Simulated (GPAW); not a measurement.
## A GW chain in GPAW: ZnCl2

Wanted: ground state, empty states, screening and self-energy for ZnCl2.

Main program and level: GPAW 26.7.0; LDA and many-body steps on it, plane waves.

The database entry behind the starting cell has ideal inner coordinates that were not refined, so it need not match the best structure at ambient conditions.

### 1. Starting point

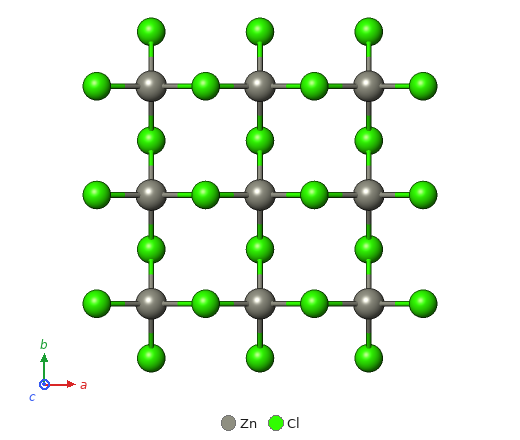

The cell as given, from above (zinc grey, chlorine green). 3×3×1 cells are drawn. Some periodic images of atoms are drawn too.

The cell holds 3 atoms: 1 Zn and 2 Cl. Cell: a = 3.700 Å, b = 3.700 Å, c = 13.700 Å, α = 90.0°, β = 90.0°, γ = 90.0°. It derives from ZnCl2. Vacuum lies along c.

Structure file:

```
Zn Cl
1.0
     3.70000    0.00000    0.00000
     0.00000    3.70000    0.00000
     0.00000    0.00000   13.70000
Zn Cl
1 2
Direct
  0.50000 0.50000 0.50000
  0.00000 0.50000 0.59735
  0.50000 0.00000 0.40265
```

### 2. Ground state

This step: GPAW 26.7.0; DFT, LDA, plane waves, PAW.

The ground-state density comes first.

The input, run.py:

```python
import json
import numpy as np
from gpaw.mpi import world
from ase import Atoms
from gpaw import GPAW, PW, FermiDirac

atoms = Atoms(['Zn', 'Cl', 'Cl'],
    cell=[[3.7000000000, 0.0000000000, 0.0000000000],
      [0.0000000000, 3.7000000000, 0.0000000000],
      [0.0000000000, 0.0000000000, 13.7000000000]],
    scaled_positions=[[0.5000000000, 0.5000000000, 0.5000000000],
      [0.0000000000, 0.5000000000, 0.5973540146],
      [0.5000000000, 0.0000000000, 0.4026459854]],
    pbc=(True, True, False))
calc = GPAW(mode=PW(600),
    xc='LDA',
    kpts={'size': (10, 10, 1), 'gamma': True},
    occupations=FermiDirac(0.001),
    nbands=-7,
    convergence={'density': 1e-6, 'bands': -3},
    maxiter=100,
    txt='gs.txt')
atoms.calc = calc
res = {'energy': atoms.get_potential_energy(), 'forces': atoms.get_forces(), 'stress': atoms.get_stress()}
kpts = calc.get_ibz_k_points()
res['kpts'] = kpts
res['eigenvalues'] = [calc.get_eigenvalues(kpt=k) for k in range(len(kpts))]
res['n_electrons'] = calc.get_number_of_electrons()
calc.write('gs.gpw')

if world.rank == 0:
    with open('result.json', 'w') as f:
        json.dump(res, f, default=lambda x: x.tolist())
```

Command:

```bash
> mpirun -n 4 gpaw python run.py
```

What it wrote:

```text
__  _  _
 | _ |_)|_||  |
 |__||  | ||/\| - 26.7.0

Input parameters:
  mode=PW(ecut=600.0),
  convergence={'density': 1e-06, 'bands': -3},
  kpts=MonkhorstPack(size=(10, 10, 1), gamma=True),
  maxiter=100,
  nbands=-7,
  occupations=Occupations(name='fermi-dirac', width=0.001, fixmagmom=False),
  xc=XC(name='LDA')
  [... matrices ...]
Diagonalizing LCAO Hamiltonian
Converting LCAO to pw mode
   .--------.
  /|        |
 * |        |
 | |        |
 | |        |
 | |        |
 | |        |
 | |        |
 |Cl        |
 | |   Zn   |
 | |        |
 | |        |
 | | Cl     |
 | |        |
 | |        |
 | |        |
 | |        |
 | .--------.
 |/        /
 *--------*

Atoms  # Å, Bohr magnetons
|   | symbol |        x |        y |        z |    initial magnetic moments |
| 0 |     Zn | 1.850000 | 1.850000 | 6.850000 | ( 0.0000,  0.0000,  0.0000) |
| 1 |     Cl | 0.000000 | 1.850000 | 8.183750 | ( 0.0000,  0.0000,  0.0000) |
| 2 |     Cl | 1.850000 | 0.000000 | 5.516250 | ( 0.0000,  0.0000,  0.0000) |

Unit cell  # Å
| periodic |        x |        y |         z |   lengths |    angles |
|      yes | 3.700000 | 0.000000 |  0.000000 |  3.700000 | 90.000000 |
|      yes | 0.000000 | 3.700000 |  0.000000 |  3.700000 | 90.000000 |
|       no | 0.000000 | 0.000000 | 13.700000 | 13.700000 | 90.000000 |

Number of symmetries: 8
Symmetry operations  # r_c * U_cc + t_c -> r_c
|   | kind |            matrix            |
| 0 |  E   |  1, 0, 0,  0, 1, 0,  0, 0, 1 |
| 1 |  σ   |  1, 0, 0,  0,-1, 0,  0, 0, 1 |
| 2 |  C2  |  0, 1, 0,  1, 0, 0,  0, 0,-1 |
| 3 |  S4  |  0, 1, 0, -1, 0, 0,  0, 0,-1 |
| 4 |  S4  |  0,-1, 0,  1, 0, 0,  0, 0,-1 |
| 5 |  C2  |  0,-1, 0, -1, 0, 0,  0, 0,-1 |
| 6 |  σ   | -1, 0, 0,  0, 1, 0,  0, 0, 1 |
| 7 |  C2  | -1, 0, 0,  0,-1, 0,  0, 0, 1 |

BZ-sampling:
  Number of BZ points: 100
  Number of IBZ points: 21

  Monkhorst-Pack size: [10, 10, 1]
  Monkhorst-Pack shift: [0.05, 0.05, 0.0]

K-points  # in reciprocal-cell coordinates
|     |                                coordinates |     weight |
|   0 | (  0.00000000,   0.00000000,   0.00000000) | 0.01000000 |
|   1 | (  0.10000000,   0.00000000,   0.00000000) | 0.04000000 |
|   2 | (  0.10000000,   0.10000000,   0.00000000) | 0.04000000 |
|   3 | (  0.20000000,   0.00000000,   0.00000000) | 0.04000000 |
|   4 | (  0.20000000,   0.10000000,   0.00000000) | 0.08000000 |
|   5 | (  0.20000000,   0.20000000,   0.00000000) | 0.04000000 |
|   6 | (  0.30000000,   0.00000000,   0.00000000) | 0.04000000 |
|   7 | (  0.30000000,   0.10000000,   0.00000000) | 0.08000000 |
|   8 | (  0.30000000,   0.20000000,   0.00000000) | 0.08000000 |
|   9 | (  0.30000000,   0.30000000,   0.00000000) | 0.04000000 |
| ... |                                            |            |
|  20 | (  0.50000000,   0.50000000,   0.00000000) | 0.01000000 |

Plane wave coefficients: 6311
Cutoff: 600.0 eV

Spin-components: 1 (collinear spins)
Bands:           20
Projectors:      16
Spin-degeneracy: 2
Datatype:        complex128

  Storage: CPU
  Wave functions: 42_248_640 bytes (10_562_160 per core)
  Projectors: 48_585_936 bytes (12_146_484 per core)
  [... matrices ...]
Parallelization:
  kpt:    4
  domain: 1
  band:   1

Density:
  Valence electrons: 26.0
  Components: 1
  Grid points: [21 21 80]
  Charge: 0.0  # |e|

Potential:
  Grid points: [21 21 80]

species:
  Zn:
    name:    Zinc
    Z:       30.0
    valence: 12
    core:    18
    charge:  0.0  # [|e|]
    compensation charges:
      type: gauss
      rc: 0.37  # [Å]
      lmax: 2
    cutoffs:
      filter: 2.14  # [Å]
      core: 2.28  # [Å]
    projectors
    | kind |    occ | energy [eV] | rcut [Å] |
    |   4s |  2.000 |      -6.218 |    1.286 |
    |   4p |  0.000 |      -1.230 |    1.270 |
    |   3d | 10.000 |     -10.426 |    1.180 |
    |    s |        |      20.994 |    1.286 |
    |    p |        |      25.981 |    1.270 |
    |    d |        |      16.786 |    1.180 |

    Using partial waves for Zn as LCAO basis

  Cl:
    name:    Chlorine
    Z:       17.0
    valence: 7
    core:    10
    charge:  0.0  # [|e|]
    compensation charges:
      type: gauss
      rc: 0.25  # [Å]
      lmax: 2
    cutoffs:
      filter: 1.40  # [Å]
      core: 1.49  # [Å]
    projectors
    | kind |    occ | energy [eV] | rcut [Å] |
    |   3s |  2.000 |     -20.688 |    0.794 |
    |   3p |  5.000 |      -8.701 |    0.794 |
    |    s |        |       6.523 |    0.794 |
    |    p |        |      18.511 |    0.794 |
    |    d |        |       0.000 |    0.794 |

    Using partial waves for Cl as LCAO basis

Reference energy: -73826.160970  # eV

eigensolver:
  PPCG
  Converge bands: -3
  niter=2

density mixing:
  MSR1-Mixer
  Pratt-step length: 0.05
  Maximum mixing coefficient: 0.75
  Old densities: 10
  SVD Regularization: 0.005
  Good broyden scale: 1.0
  Trust region scale: 1.0
  Backstep threshold: 4.0
  History deletion threshold: 6.0
  Fourier metric: weight=20.0, sigma=0.015

occupation numbers:
  Fermi-Dirac:
    width: 0.0010  # eV

poisson solver:
  ecut: 4800.0  # eV

xc functional:
  name: None

Initialization done in: 1.042 s

convergence criteria:
- Maximum integral of absolute [dens]ity change: 1e-06 electrons / valence electron
- Maximum [total energy] change in last 3 cyles: 0.0005 eV / valence electron
- Maximum integral of absolute [eigenst]ate change: 4e-08 eV^2 / valence electron
maximum number of iterations: 100

SCF iterations
|iter     |     time |      energy | eigst |  dens |
|iter:   1|  |  -10.135420 | +1.04 |       |
|iter:   2|  |  -10.054142 | -0.04 | -1.27 |
|iter:   3|  |   -9.699231 | -0.62 | -1.31 |
|iter:   4|  |   -9.683352 | -1.62 | -1.77 |
|iter:   5|  |   -9.682933 | -2.62 | -2.27 |
|iter:   6|  |   -9.682975c| -3.41 | -2.75 |
|iter:   7|  |   -9.682985c| -4.08 | -3.44 |
|iter:   8|  |   -9.682986c| -4.74 | -3.83 |
|iter:   9|  |   -9.682986c| -5.45 | -4.69 |
|iter:  10|  |   -9.682986c| -6.11 | -5.42 |
|iter:  11|  |   -9.682986c| -6.80 | -5.90 |
|iter:  12|  |   -9.682986c| -7.27 | -6.50c|
|iter:  13|  |   -9.682986c| -7.75c| -7.19c|

Converged in 13 steps
SCF loop duration: 14.400 s (1.108 s/step)
Energy contributions relative to reference atoms: (reference = -73826.160970)
  [... matrices ...]
Energy contributions:
  Kinetic:          11.849262
  Coulomb:         -10.827763
  Zero:              0.037597
  External:          0.000000
  Xc:              -10.742082
  Entropy:          -0.000000
  Spinorbit:         0.000000
  ----------------------------
  Free energy:      -9.682986
  Extrapolated:     -9.682986

dipole moment: (-13.860060, -13.860060, 0.000016)  # |e|*Ang

Fermi level: -2.475
Eigenvalues  # (at kpt = [0.000, 0.000, 0.000])
| band index |      eig [eV] | occ [0-2] |
|          0 |       -18.594 |     2.000 |
|        ... |               |           |
|          5 |        -9.853 |     2.000 |
|          6 |        -9.532 |     2.000 |
|          7 |        -7.590 |     2.000 |
|          8 |        -6.117 |     2.000 |
|          9 |        -6.117 |     2.000 |
|         10 |        -5.315 |     2.000 |
|         11 |        -4.823 |     2.000 |
|         12 |        -4.823 |     2.000 |
|         13 |        -0.703 |     0.000 |
[...]
|         18 |         5.210 |     0.000 |
|         19 |         5.210 |     0.000 |

Gap: 4.119 eV
Transition (v -> c):
  (s=0, k=1, n=12, [0.10, 0.00, 0.00]) -> (s=0, k=0, n=13, [0.00, 0.00, 0.00])
Direct/indirect transitions are different
Direct gap: 4.120 eV
Transition at: (s=0, k=0, n=12, [0.00, 0.00, 0.00])
vacuum-level: 3.121  # V

Forces  # eV/Ang
|       x |       y |        z |
| 0.00000 | 0.00000 |  0.00000 |  # Zn   0
| 0.00000 | 0.00000 | -0.34209 |  # Cl   1
| 0.00000 | 0.00000 |  0.34209 |  # Cl   2

Force computation time: 0.118  # s

Stress tensor  # eV/Ang^3
|        x |        y |        z |
| 0.008346 | 0.000000 | 0.000000 |
| 0.000000 | 0.008346 | 0.000000 |
| 0.000000 | 0.000000 | 0.005142 |

Stress computation time: 1.069  # s

# Writing to gs.gpw (mode='')
  [... matrices ...]
```

Run time: 19 s. Hardware: 4 MPI ranks of Arm Neoverse V1, shared host; peak memory 0.83 GiB; 74 s of CPU time.

Numbers from this step:

| Property | Result |
| --- | --- |
| total energy | -9.683 eV |
| gap | 4.119 eV |
| k of the valence top | 0.1, 0, 0 |
| k of the conduction bottom | 0, 0, 0 |
| least direct gap | 4.120 eV |

The gap is indirect, with the least direct gap 0.001 eV higher.

### 3. Bands along the symmetry lines

Levels along a band path, at the cheap level, show where the edges lie and whether the meshes to come will hold them.

The input, run.py:

```python
import json
import numpy as np
from gpaw.mpi import world
from gpaw import GPAW

path = [[0.000000, 0.000000, 0.000000],
    [0.062500, 0.000000, 0.000000],
    [0.125000, 0.000000, 0.000000],
    [0.187500, 0.000000, 0.000000],
    [0.250000, 0.000000, 0.000000],
    [0.312500, 0.000000, 0.000000],
    [0.375000, 0.000000, 0.000000],
    [0.437500, 0.000000, 0.000000],
    [0.500000, 0.000000, 0.000000],
    [0.500000, 0.062500, 0.000000],
    [0.500000, 0.125000, 0.000000],
    [0.500000, 0.187500, 0.000000],
    [0.500000, 0.250000, 0.000000],
    [0.500000, 0.312500, 0.000000],
    [0.500000, 0.375000, 0.000000],
    [0.500000, 0.437500, 0.000000],
    [0.500000, 0.500000, 0.000000],
    [0.437500, 0.500000, 0.000000],
    [0.375000, 0.500000, 0.000000],
    [0.312500, 0.500000, 0.000000],
    [0.250000, 0.500000, 0.000000],
    [0.187500, 0.500000, 0.000000],
    [0.125000, 0.500000, 0.000000],
    [0.062500, 0.500000, 0.000000],
    [0.000000, 0.500000, 0.000000],
    [0.000000, 0.437500, 0.000000],
    [0.000000, 0.375000, 0.000000],
    [0.000000, 0.312500, 0.000000],
    [0.000000, 0.250000, 0.000000],
    [0.000000, 0.187500, 0.000000],
    [0.000000, 0.125000, 0.000000],
    [0.000000, 0.062500, 0.000000],
    [0.000000, 0.000000, 0.000000]]
calc = GPAW('gs.gpw').fixed_density(kpts=path,
    symmetry='off',
    nbands=23,
    convergence={'bands': 19},
    txt='bands.txt')
res = {}
kpts = calc.get_ibz_k_points()
res['kpts'] = kpts
res['eigenvalues'] = [calc.get_eigenvalues(kpt=k) for k in range(len(kpts))]
res['n_electrons'] = calc.get_number_of_electrons()

if world.rank == 0:
    with open('result.json', 'w') as f:
        json.dump(res, f, default=lambda x: x.tolist())
```

Command:

```bash
> mpirun -n 4 gpaw python run.py
```

What it wrote:

```text
Diagonalizing LCAO Hamiltonian
Converting LCAO to pw mode
convergence criteria:
- Maximum integral of absolute [eigenst]ate change: 4e-08 eV^2 / valence electron
maximum number of iterations: 100

SCF iterations
|iter     |     time |      energy | eigst |  dens |
|iter:   1|  |             | +1.68 |       |
|iter:   2|  |             | +0.91 |       |
|iter:   3|  |             | +0.68 |       |
[...]
|iter:  20|  |             | -7.02 |       |
|iter:  21|  |             | -7.33 |       |
|iter:  22|  |             | -7.72c|       |
SCF steps: 22
  __  _  _
 | _ |_)|_||  |
 |__||  | ||/\| - 26.7.0

Input parameters:
  mode=PW(ecut=600.0),
  convergence={'bands': 19},
  gpts=array([21, 21, 80]),
  kpts=KPoints(kpts=array([[0.    , 0.    , 0.    ],
         [0.0625, 0.    , 0.    ],
         [0.125 , 0.    , 0.    ],
         [0.1875, 0.    , 0.    ],
         [0.25  , 0.    , 0.    ],
         [0.3125, 0.    , 0.    ],
         [0.375 , 0.    , 0.    ],
[...]
[0.5   , 0.0625, 0.    ],
[...]
[0.5   , 0.1875, 0.    ],
[...]
[0.5   , 0.3125, 0.    ],
[...]
[0.1875, 0.5   , 0.    ],
[...]
[0.0625, 0.5   , 0.    ],
[...]
[0.    , 0.25  , 0.    ],
         [0.    , 0.1875, 0.    ],
         [0.    , 0.125 , 0.    ],
         [0.    , 0.0625, 0.    ],
         [0.    , 0.    , 0.    ]])),
  maxiter=100,
  nbands=23,
  occupations=Occupations(name='fermi-dirac', width=0.001, fixmagmom=False),
  parallel={},
  symmetry=Symmetry(point_group=False, time_reversal=False),
  xc=XC(name='LDA')
  [... matrices ...]
timing:  # [seconds]
  Total: 0.030  # ━━━━━━━━━━━━━━━━━━━━━━━━━━━━━━━━━━━━━━━━━━━━━━━━━━━━━━━━━━━
```

Wall time 37 s (4 MPI ranks); peak memory 0.97 GiB; 2.5 min of CPU time.

Numbers from this step:

```yaml
gap: 4.119 eV
k_of_the_valence_top: 0, 0.125, 0
k_of_the_conduction_bottom: 0, 0, 0
least_direct_gap: 4.120 eV
```

The gap is 4.119 eV, as in the run before at this level.

The electronic bands at the labelled points (eV, zero at the top of the highest filled band):

```
point  band 10  band 11  band 12  band 13  band 14  band 15  band 16  band 17
    Γ    -1.30    -0.49     0.00     0.00     4.12     5.77     7.55     7.90
    X    -0.87    -0.84    -0.76    -0.03     5.17     8.02     8.69     9.25
    S    -1.49    -1.49    -1.39    -0.98     6.31     6.71     6.71     9.66
    Y    -0.87    -0.84    -0.76    -0.03     5.17     8.02     8.69     9.25
    Γ    -1.30    -0.49     0.00     0.00     4.12     5.77     7.55     7.90
```

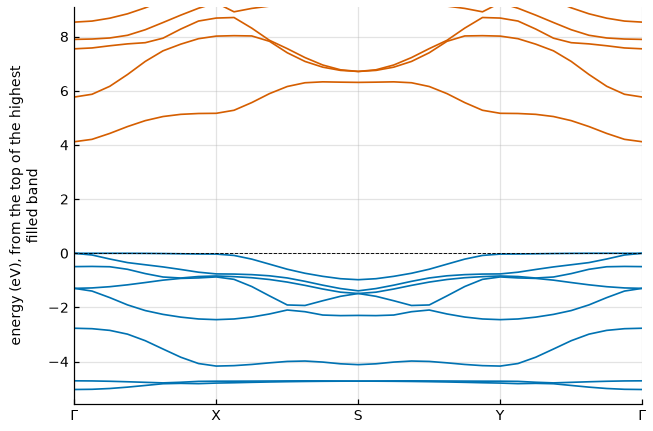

Electronic bands along the path; lines of filled and empty bands in two colours.

### 4. Empty states on the mesh, 10×10×1 mesh, 314 bands

The sums over transitions need many empty states on a uniform mesh; this step solves for them.

The input, run.py:

```python
import json
import numpy as np
from gpaw.mpi import world
from gpaw import GPAW

calc = GPAW('gs.gpw').fixed_density(kpts={'size': (10, 10, 1), 'gamma': True},
    nbands=366,
    convergence={'bands': 314},
    update_fermi_level=True,
    txt='nscf.txt')
calc.write('full.gpw', mode='all')
res = {}
kpts = calc.get_ibz_k_points()
res['kpts'] = kpts
res['eigenvalues'] = [calc.get_eigenvalues(kpt=k) for k in range(len(kpts))]
res['n_electrons'] = calc.get_number_of_electrons()

if world.rank == 0:
    with open('result.json', 'w') as f:
        json.dump(res, f, default=lambda x: x.tolist())
```

Command:

```bash
> mpirun -n 4 gpaw python run.py
```

What it wrote:

```text
Diagonalizing LCAO Hamiltonian
Converting LCAO to pw mode
convergence criteria:
- Maximum integral of absolute [eigenst]ate change: 4e-08 eV^2 / valence electron
maximum number of iterations: 100

SCF iterations
|iter     |     time |      energy | eigst |  dens |
|iter:   1|  |             | +4.87 |       |
|iter:   2|  |             | +3.64 |       |
|iter:   3|  |             | +2.54 |       |
[...]
|iter:  16|  |             | -6.81 |       |
|iter:  17|  |             | -7.15 |       |
|iter:  18|  |             | -7.42c|       |
SCF steps: 18
  __  _  _
 | _ |_)|_||  |
 |__||  | ||/\| - 26.7.0

Input parameters:
  mode=PW(ecut=600.0),
  convergence={'bands': 314},
  gpts=array([21, 21, 80]),
  kpts=MonkhorstPack(size=(10, 10, 1), gamma=True),
  maxiter=100,
  nbands=366,
  occupations=Occupations(name='fermi-dirac', width=0.001, fixmagmom=False),
  parallel={},
  xc=XC(name='LDA')
# Writing to full.gpw (mode='all')
  [... matrices ...]

timing:  # [seconds]
  Total: 0.241  # ━━━━━━━━━━━━━━━━━━━━━━━━━━━━━━━━━━━━━━━━━━━━━━━━━━━━━━━━━━━
```

Wall time 12 min (4 MPI ranks); peak memory 2 GiB; 46 min of CPU time.

Numbers from this step:

```yaml
gap: 4.119 eV
k_of_the_valence_top: 0.1, 0, 0
k_of_the_conduction_bottom: 0, 0, 0
least_direct_gap: 4.120 eV
k_points_computed: 21
lowest_point_of_the_top_converged_band_above_the_valence_top: 81.0124 eV
```

On this mesh the gap is 4.119 eV.

[end of part 1 of 2]

[Paths, hosts, dates, memory and timing lines, banners, echoed tables and standing remarks are left out of the program output.]

[Logs are printed without paths, hosts, clocks, repeated set-up lines and the standing remarks that a program may print on its own settings, such as how far it seeks lower states.]

[Runs of the session that timed out or met a known fault of the program may be left out.]

[Hosts, paths, dates, database ids (printed as entryN), source tags and the programs' standing remarks are cut or masked in the printed files.]
